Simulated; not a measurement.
**CHN (singlet): correlated methods under varied settings at scale of all distances = 1.322**

What do other methods and options give for CHN (singlet) at this geometry, and how long do they take?

The runs use an electronic-structure code, Gaussian basis; the settings change from run to run.

13 further runs of the same task are left out: 11 that didn't finish, 2 set aside as unsound or not needed.

### 1 The geometry

The geometry derives from a PBE0/def2-TZVP stationary point (not a proven minimum). All distances are scaled together.

3 atoms, charge 0, spin multiplicity 1.

Atoms are counted from 1 here; the program's logs count them from 0.

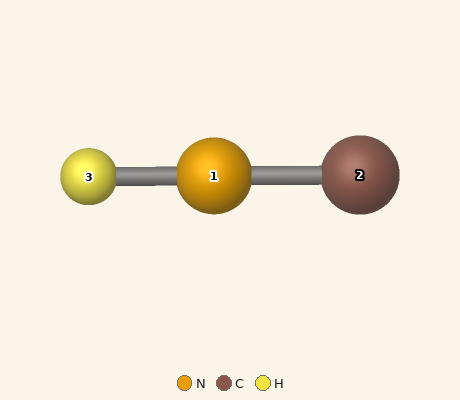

The structure; nitrogen amber, carbon brown, hydrogen yellow; atoms are numbered from 1 in the order of the file.

### 2 MRCISD+Q(relaxed)(4,2)/6-31G

File in.yaml:

```yaml
crystal:
  periodic: [false, false, false]
  atoms:
    - {symbol: N, position_ang: [0.000000, 0.000000, 0.073362]}
    - {symbol: C, position_ang: [0.000000, 0.000000, -1.464743]}
    - {symbol: H, position_ang: [0.000000, 0.000000, 1.391381]}
basis:
  gaussian: {orbitals: 6-31G}
correlation: {method: fic_mrcisd_q_relaxed, electrons: all, active_space: {window: {electrons: 4, orbitals: 2}}}
scf: {lower_state_search: light}
```

On the command line:

```sh
$ dft run in.yaml --threads 1 --pin off --events-out ev --progress --plain --max-ram 2393MiB
```

Standard output, shortened:

```text
Functional definition: HF
  name "HF"
  cite "Fock, Z. Phys. 61, 126 (1930) doi:10.1007/BF01340294"
  parent pbe
[...]
291 factors; integrals over basis functions are off by at most 1.9e-4 eV
[...]
mean field -2519.75174191 eV, -92.5991685660 hartree, gradient 2.8e-6 eV, S^2 0.000000; 0 other end points of the search recorded, 0 dependent functions left out; unrestricted orbitals would lower it
reference -2519.75174191 eV, -92.5991685660 hartree; 7, 7 occupied and 13, 13 virtual orbitals, 291 factors
state -2519.75174191 eV, -92.5991685660 hartree
contracted CI cycle   1: correlation 0.00000000 eV, 0.0000000000 hartree, residual 2.08e1 eV
contracted CI cycle   2: correlation -5.79926048 eV, -0.2131188916 hartree, residual 4.96e0 eV
contracted CI cycle   3: correlation -6.35603176 eV, -0.2335798591 hartree, residual 2.13e0 eV
contracted CI cycle   4: correlation -6.44946602 eV, -0.2370135046 hartree, residual 9.64e-1 eV
contracted CI cycle   5: correlation -6.47379873 eV, -0.2379077151 hartree, residual 4.70e-1 eV
contracted CI cycle   6: correlation -6.47888925 eV, -0.2380947884 hartree, residual 1.78e-1 eV
contracted CI cycle   7: correlation -6.47956139 eV, -0.2381194892 hartree, residual 7.08e-2 eV
contracted CI cycle   8: correlation -6.47965746 eV, -0.2381230197 hartree, residual 2.50e-2 eV
contracted CI cycle   9: correlation -6.47967044 eV, -0.2381234967 hartree, residual 1.02e-2 eV
contracted CI cycle  10: correlation -6.47967215 eV, -0.2381235596 hartree, residual 2.96e-3 eV
contracted CI cycle  11: correlation -6.47967233 eV, -0.2381235659 hartree, residual 1.10e-3 eV
contracted CI cycle  12: correlation -6.47967235 eV, -0.2381235668 hartree, residual 4.78e-4 eV
contracted CI cycle  13: correlation -6.47967235 eV, -0.2381235669 hartree, residual 1.91e-4 eV
state -2519.75174191 eV, -92.5991685660 hartree; corrected -2527.21048209 eV, -92.8732722121 hartree
WARN: 2 active orbitals are nearly empty or full. The corrections depend on them more than the energy does, and are more stable in an active space without them
Total energy: -2527.21048209 eV, -92.8732722121 hartree
```

Run time: 0.3 s. Hardware: 1 thread of Arm Neoverse V1, shared host.

From the report: 1 determinant; active occupations 2.00, 2.00. The report marks this result as in doubt.

### 3 MRCISD+Q(2,5)/6-31G

File in.yaml:

```yaml
crystal:
  periodic: [false, false, false]
  atoms:
    - {symbol: N, position_ang: [0.000000, 0.000000, 0.073362]}
    - {symbol: C, position_ang: [0.000000, 0.000000, -1.464743]}
    - {symbol: H, position_ang: [0.000000, 0.000000, 1.391381]}
basis:
  gaussian: {orbitals: 6-31G, fitting: {mean_field: def2-universal-jkfit}}
correlation: {method: fic_mrcisd_q, electrons: outside_noble_gas, active_space: {window: {electrons: 2, orbitals: 5}}}
scf: {lower_state_search: off}
```

Launched as before.

Standard output, shortened:

```text
Functional definition: HF
  name "HF"
  cite "Fock, Z. Phys. 61, 126 (1930) doi:10.1007/BF01340294"
  parent pbe
[...]
170 factors; integrals over basis functions are off by at most 8.5e-2 eV
[...]
mean field -2519.75061498 eV, -92.5991271524 hartree, gradient 2.6e-6 eV, S^2 0.000000; 0 other end points of the search recorded, 0 dependent functions left out
reference -2519.75061498 eV, -92.5991271524 hartree; 7, 7 occupied and 13, 13 virtual orbitals, 170 factors
state -2521.24030710 eV, -92.6538723279 hartree
contracted CI cycle   1: correlation 0.00000000 eV, 0.0000000000 hartree, residual 1.74e1 eV
contracted CI cycle   2: correlation -4.51189099 eV, -0.1658089357 hartree, residual 4.82e0 eV
contracted CI cycle   3: correlation -5.05089446 eV, -0.1856169478 hartree, residual 2.00e0 eV
contracted CI cycle   4: correlation -5.13944906 eV, -0.1888712693 hartree, residual 7.82e-1 eV
[...]
contracted CI cycle   6: correlation -5.15748886 eV, -0.1895342197 hartree, residual 1.40e-1 eV
contracted CI cycle   7: correlation -5.15792575 eV, -0.1895502751 hartree, residual 5.75e-2 eV
contracted CI cycle   8: correlation -5.15800026 eV, -0.1895530132 hartree, residual 2.12e-2 eV
contracted CI cycle   9: correlation -5.15801093 eV, -0.1895534056 hartree, residual 8.08e-3 eV
contracted CI cycle  10: correlation -5.15801240 eV, -0.1895534593 hartree, residual 3.18e-3 eV
contracted CI cycle  11: correlation -5.15801261 eV, -0.1895534673 hartree, residual 1.26e-3 eV
contracted CI cycle  12: correlation -5.15801264 eV, -0.1895534684 hartree, residual 4.22e-4 eV
contracted CI cycle  13: correlation -5.15801265 eV, -0.1895534686 hartree, residual 1.21e-4 eV
state -2521.24030710 eV, -92.6538723279 hartree; corrected -2527.10397609 eV, -92.8693581888 hartree
Total energy: -2527.10397609 eV, -92.8693581888 hartree
Checks for a lower state left out: stability, starts, cluster_reference, orbital_swaps, neighbouring_geometries, increment
```

Run time: 0.84 s. Hardware: 1 thread of Arm Neoverse V1, shared host.

From the report: 13 determinants; active occupations 1.78, 0.22, 0.00, 0.00, 0.00.

### 4 MRCISD+Q(relaxed)(2,4)/6-31G

File in.yaml:

```yaml
crystal:
  periodic: [false, false, false]
  atoms:
    - {symbol: N, position_ang: [0.000000, 0.000000, 0.073362]}
    - {symbol: C, position_ang: [0.000000, 0.000000, -1.464743]}
    - {symbol: H, position_ang: [0.000000, 0.000000, 1.391381]}
basis:
  gaussian: {orbitals: 6-31G}
correlation: {method: fic_mrcisd_q_relaxed, electrons: outside_noble_gas, active_space: {window: {electrons: 2, orbitals: 4}}}
```

Launched as before.

Standard output, shortened:

```text
Functional definition: HF
  name "HF"
  cite "Fock, Z. Phys. 61, 126 (1930) doi:10.1007/BF01340294"
  parent pbe
[...]
291 factors; integrals over basis functions are off by at most 1.9e-4 eV
[...]
mean field -2519.75174191 eV, -92.5991685660 hartree, gradient 2.8e-6 eV, S^2 0.000000; 0 other end points of the search recorded, 0 dependent functions left out; unrestricted orbitals would lower it
reference -2519.75174191 eV, -92.5991685660 hartree; 7, 7 occupied and 13, 13 virtual orbitals, 291 factors
state -2521.23705959 eV, -92.6537529842 hartree
contracted CI cycle   1: correlation 0.00000000 eV, 0.0000000000 hartree, residual 1.74e1 eV
contracted CI cycle   2: correlation -4.50479397 eV, -0.1655481249 hartree, residual 5.15e0 eV
contracted CI cycle   3: correlation -5.10140092 eV, -0.1874730259 hartree, residual 2.78e0 eV
[...]
contracted CI cycle   6: correlation -5.32276545 eV, -0.1956080224 hartree, residual 2.87e-1 eV
contracted CI cycle   7: correlation -5.32435638 eV, -0.1956664879 hartree, residual 1.27e-1 eV
contracted CI cycle   8: correlation -5.32462418 eV, -0.1956763294 hartree, residual 5.14e-2 eV
contracted CI cycle   9: correlation -5.32468195 eV, -0.1956784526 hartree, residual 1.84e-2 eV
contracted CI cycle  10: correlation -5.32468927 eV, -0.1956787213 hartree, residual 7.18e-3 eV
contracted CI cycle  11: correlation -5.32469026 eV, -0.1956787580 hartree, residual 3.38e-3 eV
contracted CI cycle  12: correlation -5.32469049 eV, -0.1956787664 hartree, residual 1.63e-3 eV
contracted CI cycle  13: correlation -5.32469056 eV, -0.1956787687 hartree, residual 6.92e-4 eV
contracted CI cycle  14: correlation -5.32469057 eV, -0.1956787691 hartree, residual 2.78e-4 eV
state -2521.23705959 eV, -92.6537529842 hartree; corrected -2527.37679437 eV, -92.8793840756 hartree
Total energy: -2527.37679437 eV, -92.8793840756 hartree
```

Wall time 0.99 s (1 thread of Arm Neoverse V1, shared host).

From the report: 10 determinants; active occupations 1.78, 0.22, 0.00, 0.00.

### 5 CASSCF(14,9)/6-31G

Changes to in.yaml since step 4:

```diff
@@ -8,2 +8,2 @@
   gaussian: {orbitals: 6-31G}
-correlation: {method: fic_mrcisd_q_relaxed, electrons: outside_noble_gas, active_space: {window: {electrons: 2, orbitals: 4}}}
+correlation: {active_space: {window: {electrons: 14, orbitals: 9}, states: [{multiplicity: 1, weights: [1, 1]}, {multiplicity: 3, weights: [1]}], root: 0}}
```

The command is unchanged.

Standard output:

```text
Functional definition: HF
  name "HF"
  cite "Fock, Z. Phys. 61, 126 (1930) doi:10.1007/BF01340294"
  parent pbe
  exchange = exact_x
  correlation = 0
452 factors; integrals over basis functions are off by at most 4.4e-8 eV
mean field evaluation 1: about -2517.6306 eV, gradient 2.9e1 eV
mean field evaluation 2: about -2517.6337 eV, gradient 2.9e1 eV
mean field evaluation 4: about -2519.7292 eV, gradient 1.8e0 eV
mean field evaluation 8: about -2519.7519 eV, gradient 5.9e-4 eV
mean field -2519.75189066 eV, -92.5991740327 hartree, gradient 2.8e-6 eV, S^2 0.000000; 0 other end points of the search recorded, 0 dependent functions left out
reference -2519.75189066 eV, -92.5991740327 hartree; 7, 7 occupied and 13, 13 virtual orbitals, 452 factors
state -2523.01266332 eV, -92.7190052176 hartree
state -2518.54924295 eV, -92.5549775443 hartree
state -2519.94530269 eV, -92.6062817937 hartree
Total energy: -2523.01266332 eV, -92.7190052176 hartree
```

Wall time 1.6 s (1 thread of Arm Neoverse V1, shared host).

From the report: 1,296 determinants; active occupations (of the averaged states) 2.00, 2.00, 2.00, 2.00, 1.97, 1.60, 1.60, 0.41, 0.41.

### 6 CCSD on RHF/6-31++G**

File in.yaml:

```yaml
crystal:
  periodic: [false, false, false]
  atoms:
    - {symbol: N, position_ang: [0.000000, 0.000000, 0.073362]}
    - {symbol: C, position_ang: [0.000000, 0.000000, -1.464743]}
    - {symbol: H, position_ang: [0.000000, 0.000000, 1.391381]}
basis:
  gaussian: {orbitals: "6-31++G**"}
magnetization: {spin_polarized: false}
hamiltonian: {pseudopotentials: {relativity: scalar}}
correlation: {method: ccsd, electrons: outside_noble_gas}
accuracy: high
```

Same command.

Standard output, shortened:

```text
Functional definition: HF
  name "HF"
  cite "Fock, Z. Phys. 61, 126 (1930) doi:10.1007/BF01340294"
  parent pbe
[...]
793 factors; integrals over basis functions are off by at most 3.0e-9 eV
[...]
mean field -2521.85491054 eV, -92.6764585876 hartree, gradient 2.8e-8 eV, S^2 0.000000; 0 other end points of the search recorded, 0 dependent functions left out; unrestricted orbitals would lower it
[...]
unrestricted determinant -2522.87843269 eV, -92.7140723331 hartree, S^2 1.1950
2 core orbitals not correlated: weight in the atoms' cores, before any rotation towards them, 1.000 or more for the frozen orbitals, at most 0.000 for the correlated occupied ones
reference -2521.85491054 eV, -92.6764585876 hartree; 5, 5 occupied and 37, 37 virtual orbitals, 793 factors
second order -9.71420494 eV of doubles, -0.00000000 eV of singles
cycle   1  -8.31993197 eV  change     1.4e0 eV  update   2.3e-1
[...]
cycle  25  -9.42565611 eV  change  -1.9e-11 eV  update  4.5e-10
WARN: the results are in doubt because among natural orbitals full CI differs from the method by -0.305 eV
Total energy: -2531.28056664 eV, -93.0228450606 hartree
Relativity: scalar
In doubt: among natural orbitals full CI differs from the method by -0.305 eV
```

It took 2 s on 1 thread of Arm Neoverse V1, shared host.

From the report: correlation -9.4257 eV; T1 0.044; largest double amplitude 0.11. Mind the lines of doubt at the end of the log.

### 7 BCCD on UHF/cc-pVDZ

File in.yaml:

```yaml
crystal:
  periodic: [false, false, false]
  atoms:
    - {symbol: N, position_ang: [0.000000, 0.000000, 0.073362]}
    - {symbol: C, position_ang: [0.000000, 0.000000, -1.464743]}
    - {symbol: H, position_ang: [0.000000, 0.000000, 1.391381]}
basis:
  gaussian: {orbitals: cc-pVDZ}
magnetization: {spin_polarized: true, initial_magnetization: 0}
correlation: {method: bccd, electrons: valence}
accuracy: high
output: {forces: true}
```

The command is unchanged.

Standard output, shortened:

```text
Functional definition: HF
  name "HF"
  cite "Fock, Z. Phys. 61, 126 (1930) doi:10.1007/BF01340294"
  parent pbe
[...]
634 factors; integrals over basis functions are off by at most 3.5e-9 eV
[...]
mean field -2521.89945563 eV, -92.6780955895 hartree, gradient 2.7e-8 eV, S^2 1.219201; 15 other end points of the search recorded, 0 dependent functions left out
determinant -2521.89945563 eV, -92.6780955895 hartree, with singles and doubles -2530.07410546 eV, -92.9785084299 hartree
determinant -2519.33347672 eV, -92.5837976040 hartree, with singles and doubles -2526.37556983 eV, -92.8425897524 hartree
2 core orbitals not correlated: weight in the atoms' cores, before any rotation towards them, 1.000 or more for the frozen orbitals, at most 0.000 for the correlated occupied ones
reference -2521.89945563 eV, -92.6780955895 hartree; 5, 5 occupied and 26, 26 virtual orbitals, 634 factors
second order -6.42659005 eV of doubles, -0.00000000 eV of singles
cycle   1  -7.96263562 eV  change    2.1e-1 eV  update   1.2e-1
[...]
cycle  41  -8.21596858 eV  change   7.4e-10 eV  update  2.1e-10
WARN: the results are in doubt because among natural orbitals full CI differs from the method by -0.340 eV
[...]
Total energy: -2530.11542420 eV, -92.9800268657 hartree
Atom 0 at     0.000000     0.000000     0.073362 Å, force    -0.000000     0.000000    -7.395978 eV/Å
Atom 1 at     0.000000     0.000000    -1.464743 Å, force     0.000000    -0.000000    13.024005 eV/Å
Atom 2 at     0.000000     0.000000     1.391381 Å, force     0.000000    -0.000000    -5.628027 eV/Å
Dipole moment:     0.000000    -0.000000     0.523318 e Å
In doubt: among natural orbitals full CI differs from the method by -0.340 eV
```

Run time: 7.5 s. Hardware: 1 thread of Arm Neoverse V1, shared host.

From the report: ⟨S²⟩ of the determinant 1.219 (pure singlet: 0.00); correlation -8.2160 eV; largest double amplitude 0.15. The determinant is far from a pure spin state, so its energy mixes those of several spin states (harmless only where they are near-degenerate, as at dissociation). The program marks this result as in doubt; its last lines say why.

### 8 The runs in one table

Where basis and cores are those of an earlier FCI/6-31G run (-2527.5780 eV), and the state is the same kind, the miss against it is given. † marks a result that the program doubts.

| level | correlated | functions | energy (eV) | from FCI (meV) | time |
| --- | --- | --- | --- | --- | --- |
| MRCISD+Q(relaxed)(4,2)/6-31G † | all | 20 | -2527.2105 |  | 0.3 s |
| MRCISD+Q(2,5)/6-31G | outside noble gas | 20 | -2527.1040 | 474.1 | 0.84 s |
| MRCISD+Q(relaxed)(2,4)/6-31G | outside noble gas | 20 | -2527.3768 | 201.2 | 0.99 s |
| CASSCF(14,9)/6-31G (lowest root of an average) |  | 20 | -2523.0127 |  | 1.6 s |
| CCSD on RHF/6-31++G** (relativity set) † | outside noble gas | 44 | -2531.2806 |  | 2 s |
| BCCD on UHF/cc-pVDZ † | valence | 33 | -2530.1154 |  | 7.5 s |

### 9 Summary of results

| quantity | value |
| --- | --- |
| runs | 6 |
| quickest | MRCISD+Q(relaxed)(4,2)/6-31G †, 0.3 s |
| slowest | BCCD on UHF/cc-pVDZ †, 7.5 s |

**Reading.** Total energies in different bases, with other cores or another treatment of relativity can't be set against each other. BCCD on UHF/cc-pVDZ † took 25 times as long as MRCISD+Q(relaxed)(4,2)/6-31G †; the jobs differ in more than the method. Among the correlated runs with a miss given, it spans +201 to +474 meV.
